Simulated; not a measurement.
# CdTe: a Te vacancy, part 2 of 3

Aim: put a Te vacancy into a supercell of CdTe (P3_121 host), relax it, and see where its spin, its levels and any extra charge sit.

DFT PBE, scalar-relativistic, plane waves, PAW. The steps go on from the part before.

### 4 The neutral defect

input.yaml reads:

```yaml
crystal:
  lattice:
    - [13.872079, 0.0, 0.0]
    - [-6.936039, 12.013573, 0.0]
    - [0.0, 0.0, 10.500072]
  atoms:
    - { symbol: Cd, position: [0.173364642, 0.008152564, 0.3338661819] }
    - { symbol: Cd, position: [0.1729169069, 0.3279480606, 0.3252160943] }
    - { symbol: Cd, position: [0.1891653834, 0.6739931209, 0.3482836644] }
    - { symbol: Cd, position: [0.5063500634, 0.0130017142, 0.3443077143] }
    - { symbol: Cd, position: [0.4916719018, 0.3281279421, 0.3404469941] }
    - { symbol: Cd, position: [0.5058971723, 0.6745357716, 0.3338078035] }
    - { symbol: Cd, position: [0.8434750013, 0.0137603898, 0.3228171274] }
    - { symbol: Cd, position: [0.8402700057, 0.3479299419, 0.3341962893] }
    - { symbol: Cd, position: [0.8221735544, 0.6739526572, 0.3168904416] }
    - { symbol: Cd, position: [0.0008029312, 0.1744393524, 0.6606926209] }
    - { symbol: Cd, position: [-0.0003998209, 0.4927510544, 0.668985045] }
    - { symbol: Cd, position: [-0.0306884127, 0.7672805573, 0.620102416], spin: 0.2 }
    - { symbol: Cd, position: [0.2989537472, 0.1502530012, 0.7181701111], spin: 0.2 }
    - { symbol: Cd, position: [0.333718762, 0.5004039825, 0.6655391769] }
    - { symbol: Cd, position: [0.3394569373, 0.843184122, 0.6770553685] }
    - { symbol: Cd, position: [0.6615422871, 0.1718911723, 0.657270206] }
    - { symbol: Cd, position: [0.6645658655, 0.5024860026, 0.669616296] }
    - { symbol: Cd, position: [0.6669589396, 0.837120031, 0.6679008346] }
    - { symbol: Cd, position: [0.177787898, 0.1390907392, -0.0555407728], spin: 0.2 }
    - { symbol: Cd, position: [0.1682766436, 0.4990653656, -0.0033530378] }
    - { symbol: Cd, position: [0.1255272306, 0.7613270667, 0.0477678184], spin: 0.2 }
    - { symbol: Cd, position: [0.5033397736, 0.1703830723, 0.0082535046] }
    - { symbol: Cd, position: [0.4963587278, 0.4978291727, 0.000447106] }
    - { symbol: Cd, position: [0.5003468568, 0.8339179841, 0.0002942497] }
    - { symbol: Cd, position: [0.8435903294, 0.1707809377, 0.0102330485] }
    - { symbol: Cd, position: [0.823838529, 0.489059153, -0.0024741058] }
    - { symbol: Cd, position: [0.8338575441, 0.839881317, -0.0094642311] }
    - { symbol: Te, position: [0.1687010096, 0.3362928399, 0.8303606827] }
    - { symbol: Te, position: [0.1666840606, 0.6683086437, 0.8303708958] }
    - { symbol: Te, position: [0.5049419288, 0.0063792705, 0.8399273877] }
    - { symbol: Te, position: [0.5033172229, 0.3361691828, 0.8367953038] }
    - { symbol: Te, position: [0.5009175029, 0.6681871231, 0.8331890905] }
    - { symbol: Te, position: [0.8362973534, 0.0061396981, 0.828106114] }
    - { symbol: Te, position: [0.8317576586, 0.3283543592, 0.8329396059] }
    - { symbol: Te, position: [0.835727487, 0.6680346699, 0.8368645331] }
    - { symbol: Te, position: [0.0168393484, 0.1598886667, 0.1494090471] }
    - { symbol: Te, position: [0.0078514673, 0.5143174386, 0.1615967553] }
    - { symbol: Te, position: [0.0022521213, 0.8463017594, 0.1626635127] }
    - { symbol: Te, position: [0.3310450197, 0.1695262386, 0.1601923299] }
    - { symbol: Te, position: [0.3359083939, 0.5061059847, 0.1685437202] }
    - { symbol: Te, position: [0.3398482476, 0.8393467695, 0.1736911743] }
    - { symbol: Te, position: [0.6731552334, 0.1748258358, 0.1726929129] }
    - { symbol: Te, position: [0.6642028639, 0.495761426, 0.1678076104] }
    - { symbol: Te, position: [0.67094526, 0.839419781, 0.1650420373] }
    - { symbol: Te, position: [0.1691155058, 0.1676494827, 0.5066266484] }
    - { symbol: Te, position: [0.1636614277, 0.4944986195, 0.4977404423] }
    - { symbol: Te, position: [0.176185023, 0.844023282, 0.5039448172] }
    - { symbol: Te, position: [0.4781686642, 0.1601157948, 0.5161732027] }
    - { symbol: Te, position: [0.5020843328, 0.5043880781, 0.4985496814] }
    - { symbol: Te, position: [0.5006032117, 0.8381615788, 0.5024232322] }
    - { symbol: Te, position: [0.8350964356, 0.1744525662, 0.4940862184] }
    - { symbol: Te, position: [0.8400116081, 0.5148232918, 0.5041516352] }
    - { symbol: Te, position: [0.8293424319, 0.8372692608, 0.4915071253] }
magnetization:
  spin_polarized: true
basis:
  ecutwfc: 420
  fft_grid_basis: typed
kpoints:
  mp_grid: { grid: [3, 3, 1] }
hamiltonian:
  xc: pbe
  pseudopotentials: { kind: paw }
scf:
  occupations: { method: gaussian, width: 0.05 }
output:
  forces: true
  stress: false
  eigenvalues: true
  bader: true
  write_density: true
  volumetric_format: npy
  populations: true
```

Launch:

```bash
$ dft run input.yaml --threads 8 --pin off --max-ram 16384MiB --backend cpu --events-out ev --progress --plain --runs-dir out
```

Output:

```text
Warning: RAYON_NUM_THREADS=8 ignored (pool sized by the plan → 8); use --threads N
Engine: dft, aarch64-unknown-linux-gnu
Pseudopotentials: kind: paw
Pseudopotential: Cd, paw, valence charge 20, recommended cutoff 420 eV (normal), Cd.paw
Pseudopotential: Te, paw, valence charge 16, recommended cutoff 420 eV (normal), Te.paw
Functional definition: PBE
  parameter kappa = 0.804
  parameter beta = 0.06672455060314922
  exchange = pbe_x(kappa = kappa, mu = beta*pi^2/3)
  correlation = pbe_c(beta = beta)
Crystal: 53 atoms, lattice volume = 1749.871 Å³
Basis set: ecut = 420 eV, 34145 PW (Γ), exchange–correlation on 192×192×144 points (8 copies of the dense FFT grid, shifted against one another)
Bands: 575, of which v1, the nominal top of the filled ones, is band 478 counted from 1 (477 counted from 0)
Symmetry: 1 space group operations
Space group: P1 (ITA 1), of the structure as read, at distance tolerance 1.2e-4 Å
Magnetic group: BNS 1.1 (UNI 1), of the structure as read, at distance tolerance 1.2e-4 Å
k-points: 5 of 9 (time reversal used)
Non-local potential: Cd, projectors of the file, l = 0: 3, l = 1: 2, l = 2: 2, l = 3: 1
Non-local potential: Te, projectors of the file, l = 0: 2, l = 1: 2, l = 2: 2, l = 3: 2
PAW form: soft (Blöchl's): semilocal exchange-correlation on the pseudo side does not see the compensation charge
PAW one-centre angular grid: Cd, 590 points (default); XC on 64 Gauss nodes
PAW one-centre angular grid: Te, 590 points (default); XC on 64 Gauss nodes
Initial density: superposition of atomic densities (chi_scale 0.1, normalization cell)
Starting moments: Σ|m| = 0.8 μB on 4 of 53 sites
Initial wavefunctions: pseudopotential atomic-orbital guess
Functional: x = pbe(κ = 0.804, μ = 0.2195149727645171), c = pbe(β = 0.06672455060314922)
iter 1 solved again at ethr=2.42e-3 eV; its pass at ethr=3.10e-3 eV (dr2=2.31e1 eV) is discarded
SCF iter   1: F=—  HF=-404373.088234 eV  |F-HF|=—  |Δ(HF+E_count)|=         —  Δρ=1.29e-2 (↑1.29e-2 ↓1.18e-2)  dr2=2.33e1  dr2_m=1.34e-1  M=0.000 μB ∫|m|=0.060 μB  β_m=0.30  ethr=2.42e-3  ⟨swp⟩=3.2  Hψ=27623  notcnv=0
preconditioner: auto → Resta (q_TF=auto, 2.467 Å⁻¹)  ε∞=4.5  [insulator: Δε(μ)=0.450 eV  Ē_g=10.430 eV  σ=0.050 eV  W_gap=1.00  n_scr=440 (ndim 8)  ℏωp=19.4 eV  f_vac=0.066  D(μ)=0.00/eV (n_scr^D=0)  ε∞_Penn≈4.5]
spin=Collinear: Resta preconditioning applied to the charge; magnetization (m = ρ↑ − ρ↓) channel mixes plain (no charge-response kernel on spin).
SCF iter   2: F=—  HF=-404368.938465 eV  |F-HF|=—  |Δ(HF+E_count)|=    4.15e0  Δρ=8.81e-3 (↑8.81e-3 ↓8.30e-3)  dr2=1.06e1  dr2_m=6.82e-2  M=0.000 μB ∫|m|=0.044 μB  β_m=0.30  ethr=2.42e-3  ⟨swp⟩=2.0  Hψ=6720  notcnv=0
[... 6 lines left out ...]
spin-set hold released at iteration 7 (site moments contracting): the magnetisation degrees of freedom join the quasi-Newton model from the next iteration; the mixer history was flushed
[... 3 lines left out ...]
SCF iter  11: F=—  HF=-404365.978610 eV  |F-HF|=—  |Δ(HF+E_count)|=   1.61e-5  Δρ=1.96e-6 (↑1.84e-6 ↓1.96e-6)  dr2=5.95e-7  dr2_m=9.87e-10  M=0.000 μB ∫|m|=0.000 μB  β_m=0.92  ethr=8.87e-10  ⟨swp⟩=2.0  Hψ=7260  notcnv=0  defer=890
SCF iter  12: F=—  HF=-404365.978611 eV  |F-HF|=—  |Δ(HF+E_count)|=   5.81e-7  Δρ=9.74e-7 (↑9.62e-7 ↓9.74e-7)  dr2=1.49e-7  dr2_m=8.41e-11  M=0.000 μB ∫|m|=0.000 μB  β_m=0.96  ethr=6.23e-11  ⟨swp⟩=2.0  Hψ=9640  notcnv=0  defer=890
SCF iter  13: F=-404365.978611 eV  HF=-404365.978611 eV  |F-HF|=3.19e-8  |Δ(HF+E_count)|=   2.08e-7  Δρ=3.82e-7 (↑3.76e-7 ↓3.82e-7)  dr2=2.55e-8  dr2_m=4.98e-12  M=0.000 μB ∫|m|=0.000 μB  ethr=1.05e-11  ⟨swp⟩=12.4  Hψ=28627  notcnv=0
SCF 1 converged in 13 iterations: F = -404365.978611 eV  dr2 = 2.55e-8
WARN: the starting moments were not kept: the SCF closed with an absolute magnetisation of 4.1e-6 μB, where they sum to 0.8 μB in size (4 sites). That is at most 0.1 of that sum. Measured as dr2_m measures the in/out step, that magnetisation stands 1.4e-13 eV from none, at or under the dr2_threshold of 1.0e-7 eV: it is no larger than a step whose dr2_m would equal this threshold. The system may hold no moment; this SCF shows only that its start led to no more than that. To try another start: raise the starting moments (crystal.atoms[].spin, magnetization.per_species, magnetization.initial_magnetization, or on a non-collinear deck that types none of these the spinor_matrix: blocks that start its atoms; where the total moment is fixed, keep their sum and leave initial_magnetization as it is; typed ones take the place of any that the run laid by itself, positive ones on a crystal's lanthanoids without a Hubbard term where scf.initial_density.shell_occupations: [] is typed) or, if the notice of its spin-set hold's release reads "site moments contracting" or "site moments show no strong build", lengthen the hold (scf.mixing.spin_hold: { on: { confirm: 4 } }). Each may lead to a state that holds a moment. A second SCF, from the converged charge density, with the starting moments and any scf.initial_density.shell_occupations laid on it anew, would have followed, and was not run: the deck does not ask for one (magnetization.retry_lost_moments is false, the default). To let it run, set magnetization.retry_lost_moments: true and run the deck again, where that key's refused combinations let it; where memory then withholds it, that run's warning says so.
SCF converged after 13 iterations
Magnetization: 0.0000 μB (478.0000 up, 478.0000 down)
Absolute magnetization: 0.0000 μB (∫|ρ↑−ρ↓|, with the PAW one-centre terms)
Spin contamination: 0.0000 ħ² per cell (⟨S²⟩ above its minimum at these occupations)
Per-site moments (μB) at R_I (Å): [(-1.740047183802622e-8, 1.1829968449019457), (-8.42834877383144e-9, 1.1911527352735785), (-1.4815979375904613e-8, 1.1599154601967434), (-1.0656854035448091e-8, 1.1935441505398614), (-6.868755678033174e-9, 1.1956861431039278), (-8.400644790809019e-9, 1.193904306662448), (-1.115445086865741e-8, 1.1907668549917882), (-6.989873721318478e-10, 1.1985379583026696), (-1.554838218015792e-8, 1.1627771655556476), (-1.3215848942392145e-8, 1.1882046679301066), (-1.1684564777001871e-8, 1.1866648670195339), (-2.0504024549886527e-8, 1.1521504707575267), (8.478733012913638e-9, 1.1837023903514625), (-6.499963799704376e-9, 1.1816979929398903), (-1.3520654564472947e-8, 1.1756350398427344), (-8.586551684288666e-9, 1.1867439650550453), (-1.2800065569356044e-8, 1.1846094388601986), (-5.5216440102714255e-9, 1.1910808815566507), (-2.0945215271203724e-9, 1.1837023903514625), (-1.2230503553630425e-8, 1.1783674205171706), (-2.101669859444678e-8, 1.1509509971486096), (-1.2810663813105593e-8, 1.183339255659811), (-5.830048547572567e-9, 1.1817683491202648), (-5.734444050503842e-9, 1.1942915921396178), (-9.167966308927448e-9, 1.1882222055790912), (-1.2330111292253481e-8, 1.182181663411368), (-1.492143561053775e-8, 1.1776960247163235), (3.986279666175979e-9, 1.1783674205171706), (5.812020325286166e-8, 1.162220993320657), (-2.9808991329626602e-9, 1.1756350398427344), (2.065104340584177e-8, 1.1817683491202648), (-2.5250168486087735e-9, 1.1942915921396178), (-3.5137810240791848e-9, 1.1776960247163235), (3.4836339303814252e-9, 1.182181663411368), (6.03057815056798e-8, 1.163688310773705), (5.022466638853482e-8, 1.1882222055790912), (1.088330691163547e-8, 1.2003629648056129), (4.8094264632292465e-8, 1.1509509971486096), (9.708011893908967e-9, 1.1829968449019457), (-1.2745757789222731e-8, 1.191129253197843), (3.645735303125119e-8, 1.180993814713887), (1.4557683252688057e-8, 1.1947657760595225), (-4.3823156290293687e-10, 1.1627771655556476), (1.4634118466747833e-8, 1.193904306662448), (2.3502190511231442e-8, 1.1882046679301066), (-7.728882244614358e-10, 1.1599154601967434), (4.614375651353348e-8, 1.1521504707575267), (4.358859665712751e-8, 1.1867439650550453), (-1.0104818702704181e-8, 1.1931783264700122), (1.5373790541042227e-8, 1.193974030845933), (1.7239854423106222e-8, 1.1915997181936016), (7.749177371698544e-9, 1.206367647308366), (4.1195118391112167e-8, 1.1868923582231765)]
Free energy (F): -404365.978611 eV
Harris-Foulkes:  -404365.978611 eV  (|F-HF|=3.19e-8)
Internal energy: -404365.978610 eV  (E = F + TS)
E sigma→0 (E₀):  -404365.978611 eV
Entropy (-TS):   -0.000001 eV (-0.000 meV/atom)
Fermi energy:    8.271209 eV
--- Per-component energies (eV) ---
  E_band       = -20653.977502
  E_kinetic    = 18301.764618
  E_local      = -138918.561608  (includes V_loc(G=0)·N_el)
  E_nonlocal   = -7162.855240
  E_hartree    = 70139.426316
  E_xc         = -7985.018264
  E_vxc        = -8666.473377  (∫ρ·V_xc dr)
  E_paw        = -231481.069173  (= ΣΔE_a)
  E_vpaw       = -24486.696526  (= ΣTr[D̂ρ^β])
  E_aug_tail   = -0.004362  (compensation charges beyond the density's cutoff)
  E_ewald      = -107259.660897
  E_smearing   = -0.000001  (= −TS)
  E_closure    = 0.000000  (closes the sum)
  Σ components = -404365.978611   (vs F -404365.978611, Δ=0.00e0)
--- Forces (eV/Å), atoms counted from 1 ---
  atom   1  Cd    -0.00044695    -0.01366539     0.00211849
  atom   2  Cd    -0.00058430    -0.02259052     0.01196302
  atom   3  Cd     0.00975952     0.02113952    -0.01081367
  atom   4  Cd    -0.01247858    -0.00724772    -0.00524980
  atom   5  Cd     0.00183226    -0.02041313    -0.01507130
  atom   6  Cd    -0.00278774    -0.02694504     0.00312026
  atom   7  Cd     0.00625195    -0.00396306     0.00330820
  atom   8  Cd     0.00172394     0.01732299    -0.00600444
  atom   9  Cd    -0.00964832     0.02936184     0.01588274
  atom  10  Cd     0.00167097     0.00727945     0.00558094
  atom  11  Cd    -0.00965237     0.00399176    -0.00912956
  atom  12  Cd    -0.00160604    -0.00339201    -0.01139886
  atom  13  Cd    -0.00694765    -0.00625045     0.00076074
  atom  14  Cd     0.00077621     0.00404142     0.00683663
  atom  15  Cd     0.00824907    -0.00397580     0.01983948
  atom  16  Cd    -0.00562379     0.00167516     0.00380930
  atom  17  Cd     0.01888300    -0.00262611    -0.01535944
  atom  18  Cd    -0.00978603    -0.00644430    -0.01548211
  atom  19  Cd     0.00766234     0.00472677     0.00845851
  atom  20  Cd    -0.01209769     0.00895486    -0.00270995
  atom  21  Cd     0.00189272     0.00690410     0.00178108
  atom  22  Cd    -0.01118980     0.01221669    -0.00510129
  atom  23  Cd     0.00736366    -0.00250023    -0.00364546
  atom  24  Cd     0.00988694    -0.00597521     0.01128748
  atom  25  Cd    -0.00896089     0.00255076    -0.00060854
  atom  26  Cd     0.00771300     0.00668256     0.01355836
  atom  27  Cd    -0.00495204    -0.00196914    -0.00637044
  atom  28  Te    -0.00973810     0.01589815    -0.01323649
  atom  29  Te     0.04092985    -0.00426512    -0.01147224
  atom  30  Te     0.02371633    -0.01912157    -0.02423701
  atom  31  Te     0.00808243     0.01045794     0.02818750
  atom  32  Te    -0.00318135     0.01162149     0.00249800
  atom  33  Te    -0.02819793    -0.00871141     0.00757015
  atom  34  Te     0.00192323    -0.02733697    -0.00260976
  atom  35  Te    -0.02748461    -0.00840396     0.00498453
  atom  36  Te    -0.00805144     0.01163123     0.01455524
  atom  37  Te    -0.01008366    -0.02127300     0.01884445
  atom  38  Te     0.02777577     0.00403379     0.04049414
  atom  39  Te     0.01577182     0.02943411     0.00685322
  atom  40  Te     0.00778356     0.00895758    -0.00454040
  atom  41  Te    -0.01635764    -0.00592527     0.00968049
  atom  42  Te     0.00985404     0.00435344    -0.00550731
  atom  43  Te    -0.00818761    -0.03002748    -0.00437687
  atom  44  Te    -0.02032780     0.01387629    -0.03210794
  atom  45  Te    -0.00895613     0.01610416    -0.02247833
  atom  46  Te     0.00231981    -0.02368899    -0.00270287
  atom  47  Te    -0.03218587     0.01861752    -0.04119047
  atom  48  Te     0.00892884     0.00673734    -0.00689864
  atom  49  Te    -0.00639105     0.00469882     0.00181255
  atom  50  Te     0.00523744     0.01236142     0.02024010
  atom  51  Te     0.00901225    -0.00334710     0.00294020
  atom  52  Te    -0.00783571    -0.00546748     0.00588248
  atom  53  Te     0.03874134    -0.01015581     0.00545297
  max |Σ_I F_I| component: 5.11e-5 eV/Å
--- Band table (eV; the first three rows and the last of 10) ---
[... 4 lines left out ...]
--- Löwdin populations: 53 sites ---
  site symbol       q [e]    m [muB]
     0     Cd     18.8985    -0.0000
     1     Cd     18.9247    -0.0000
     2     Cd     18.9257    -0.0000
     3     Cd     18.9102    -0.0000
     4     Cd     18.9240    -0.0000
     5     Cd     18.9006    -0.0000
     6     Cd     18.9095    -0.0000
     7     Cd     18.9071     0.0000
     8     Cd     18.9234    -0.0000
     9     Cd     18.9001    -0.0000
    10     Cd     18.9093    -0.0000
    11     Cd     18.9298    -0.0000
    12     Cd     19.2049     0.0000
    13     Cd     18.9020    -0.0000
    14     Cd     18.8973    -0.0000
    15     Cd     18.9171    -0.0000
    16     Cd     18.9073    -0.0000
    17     Cd     18.9053    -0.0000
    18     Cd     19.2642     0.0000
    19     Cd     18.9077    -0.0000
    20     Cd     18.9259    -0.0000
    21     Cd     18.9006    -0.0000
    22     Cd     18.9022    -0.0000
    23     Cd     18.9051    -0.0000
    24     Cd     18.9177    -0.0000
    25     Cd     18.9109    -0.0000
    26     Cd     18.8968    -0.0000
    27     Te     16.9068     0.0000
    28     Te     16.8763     0.0000
    29     Te     16.8877    -0.0000
    30     Te     16.9027     0.0000
    31     Te     16.9030    -0.0000
    32     Te     16.8901    -0.0000
    33     Te     16.8614     0.0000
    34     Te     16.8744     0.0000
    35     Te     16.8593     0.0000
    36     Te     16.9436     0.0000
    37     Te     16.8584     0.0000
    38     Te     16.8924     0.0000
    39     Te     16.8753    -0.0000
    40     Te     16.9027     0.0000
    41     Te     16.8779     0.0000
    42     Te     16.8731    -0.0000
    43     Te     16.8916     0.0000
    44     Te     16.8936     0.0000
    45     Te     16.8709    -0.0000
    46     Te     16.8563     0.0000
    47     Te     16.8673     0.0000
    48     Te     16.8741    -0.0000
    49     Te     16.8945     0.0000
    50     Te     16.8782     0.0000
    51     Te     16.9411     0.0000
    52     Te     16.9052     0.0000
  spilling = 0.005977 (of n_electrons = 956.000000)
--- Bader charges: 53 sites ---
  site symbol  charge [e]  shift [e]    m [muB]
     0     Cd      0.5470     0.0003     0.0000
     1     Cd      0.5312     0.0001     0.0000
     2     Cd      0.5202     0.0004     0.0000
     3     Cd      0.5369     0.0002     0.0000
     4     Cd      0.5307     0.0001     0.0000
     5     Cd      0.5468     0.0002     0.0000
     6     Cd      0.5370     0.0001     0.0000
     7     Cd      0.5452     0.0001     0.0000
     8     Cd      0.5209     0.0003     0.0000
     9     Cd      0.5312     0.0002     0.0000
    10     Cd      0.5335     0.0002     0.0000
    11     Cd      0.5219     0.0005     0.0000
    12     Cd      0.3544     0.0000     0.0000
    13     Cd      0.5340     0.0002     0.0000
    14     Cd      0.5398     0.0003     0.0000
    15     Cd      0.5359     0.0001     0.0000
    16     Cd      0.5361     0.0002     0.0000
    17     Cd      0.5306     0.0002     0.0000
    18     Cd      0.3247     0.0000     0.0000
    19     Cd      0.5343     0.0002     0.0000
    20     Cd      0.5217     0.0005     0.0000
    21     Cd      0.5314     0.0003     0.0000
    22     Cd      0.5360     0.0002     0.0000
    23     Cd      0.5315     0.0002     0.0000
    24     Cd      0.5362     0.0001     0.0000
    25     Cd      0.5323     0.0002     0.0000
    26     Cd      0.5394     0.0003     0.0000
    27     Te     -0.5404     0.0003     0.0000
    28     Te     -0.5297     0.0003     0.0000
    29     Te     -0.5371     0.0003     0.0000
    30     Te     -0.5389     0.0002     0.0000
    31     Te     -0.5558     0.0002     0.0000
    32     Te     -0.5392     0.0003     0.0000
    33     Te     -0.5196     0.0003     0.0000
    34     Te     -0.5281     0.0003     0.0000
    35     Te     -0.5257     0.0002     0.0000
    36     Te     -0.5946     0.0001     0.0000
    37     Te     -0.5138     0.0004     0.0000
    38     Te     -0.5333     0.0002     0.0000
    39     Te     -0.5301     0.0002     0.0000
    40     Te     -0.5540     0.0002     0.0000
    41     Te     -0.5401     0.0002     0.0000
    42     Te     -0.5269     0.0003     0.0000
    43     Te     -0.5452     0.0002     0.0000
    44     Te     -0.5348     0.0002     0.0000
    45     Te     -0.5242     0.0003     0.0000
    46     Te     -0.5115     0.0004     0.0000
    47     Te     -0.5333     0.0002     0.0000
    48     Te     -0.5290     0.0002     0.0000
    49     Te     -0.5478     0.0002     0.0000
    50     Te     -0.5400     0.0002     0.0000
    51     Te     -0.5928     0.0001     0.0000
    52     Te     -0.5548     0.0002     0.0000
  estimated error of the sums over rays = 4.4e-4 e
```

Wall time 15 min (8 threads of Arm Neoverse V1, shared host); peak memory 11 GiB.

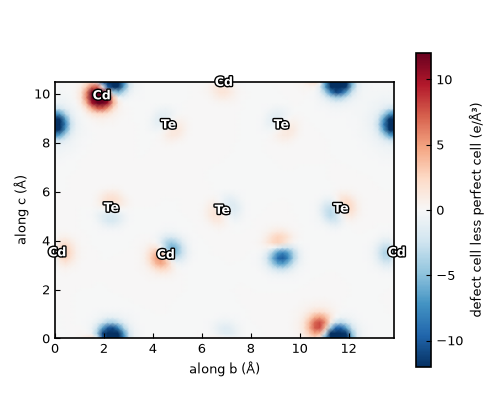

Density of the defect cell less that of the perfect one in a lattice plane of the grid's cell (edges 13.87 and 10.50 Å, at 0.167 of the third edge), which holds Cd and Te; moved atoms show as pairs of gain and loss.

(Continued in part 3 of 3.)
